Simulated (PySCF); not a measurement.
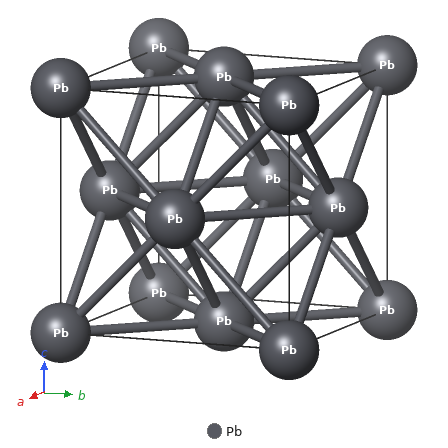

System: Pb, space group Fm-3m (No. 225). The picture shows the conventional cell.

Input of the run:
```
import json
import numpy as np
from pyscf.pbc import gto
from pyscf.dispersion import dftd3

symbols = ['Pb']
frac = np.array([[0.0, 0.0, 0.0]])
cells = [
    [[0.0, 2.42449521, 2.42449521], [2.42449521, 0.0, 2.42449521], [2.42449521, 2.42449521, 0.0]],
    [[0.0, 2.44156969, 2.44156969], [2.44156969, 0.0, 2.44156969], [2.44156969, 2.44156969, 0.0]],
    [[0.0, 2.45840862, 2.45840862], [2.45840862, 0.0, 2.45840862], [2.45840862, 2.45840862, 0.0]],
    [[0.0, 2.47502, 2.47502], [2.47502, 0.0, 2.47502], [2.47502, 2.47502, 0.0]],
    [[0.0, 2.49141134, 2.49141134], [2.49141134, 0.0, 2.49141134], [2.49141134, 2.49141134, 0.0]],
    [[0.0, 2.50758979, 2.50758979], [2.50758979, 0.0, 2.50758979], [2.50758979, 2.50758979, 0.0]],
    [[0.0, 2.52356213, 2.52356213], [2.52356213, 0.0, 2.52356213], [2.52356213, 2.52356213, 0.0]],
]
e_dft = [-97.243718, -97.264553, -97.280444, -97.291875, -97.299304, -97.303176, -97.303908]  # eV, free energies of the PBE runs on these cells
e_disp = []
for a, e in zip(cells, e_dft):
    cell = gto.M(a=a, atom=list(zip(symbols, frac @ np.array(a))), basis={'Pb': 'DZVP-MOLOPT-SR-GTH-q4'}, pseudo={'Pb': 'GTH-PBE-q4'}, verbose=0)
    d = dftd3.DFTD3Dispersion(cell, xc='pbe', version='d3op', atm=False).get_dispersion()['energy'] * 27.211386245988
    e_disp.append(float(d))
    print('V = %10.4f A^3   E(DFT) = %14.6f   E(disp) = %10.6f   sum = %14.6f eV' % (abs(np.linalg.det(a)), e, d, e + d))
json.dump(e_disp, open('results.json', 'w'))
```

Command:
```bash
python -u run.py > log
```

Calculation (PySCF 2.14.0): periodic DFT in Gaussian orbitals, no spin polarisation; energies at scaled volumes of the given cell, shape and fractions fixed, counted from the fit's minimum, third-order Birch-Murnaghan fit. Level: PBE with D3(OP).

k mesh 9×9×9; occupations Fermi–Dirac; smearing width 0.05 eV; potentials DZVP MOLOPT SR/GTH PBE; density cutoff 58 Ha; program settings basis Pb DZVP-MOLOPT-SR-GTH-q4.

Predict the energy against volume. The volume takes the values 28.50, 29.11, 29.72, 30.32, 30.93, 31.54, 32.14 Å³/atom.

A third-order Birch–Murnaghan fit gives V0 = 31.56 Å³/atom, B0 = 42.6 GPa and B′ = 4.5. The energy is 47.55 meV/atom at volume 28.50 Å³/atom and 1.35 meV/atom at 32.14 Å³/atom; the lowest computed point is at volume 31.54 Å³/atom (0.02 meV/atom).

| volume (Å³/atom) | energy (meV/atom) |
| --- | --- |
| 28.50 | 47.55 |
| 29.11 | 29.44 |
| 29.72 | 16.05 |
| 30.32 | 6.97 |
| 30.93 | 1.76 |
| 31.54 | 0.02 |
| 32.14 | 1.35 |

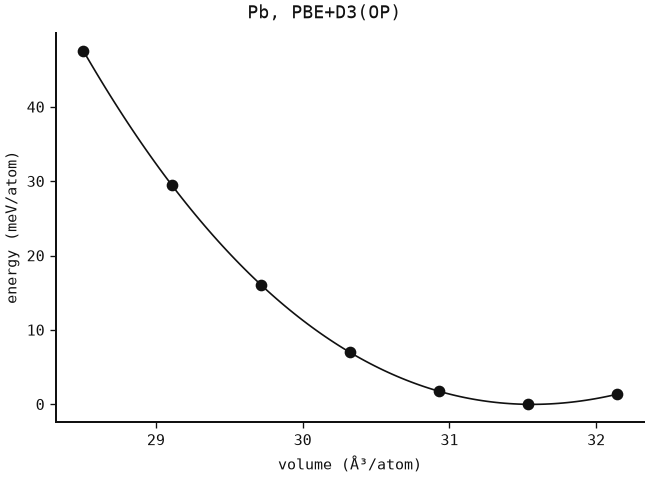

Keep in mind: spin-orbit coupling left out, heavy elements.

Time and hardware: the PySCF run behind this took 6.2 min on 4 threads of Intel Xeon Platinum 8488C (Sapphire Rapids). The host was shared, so the time is rough.
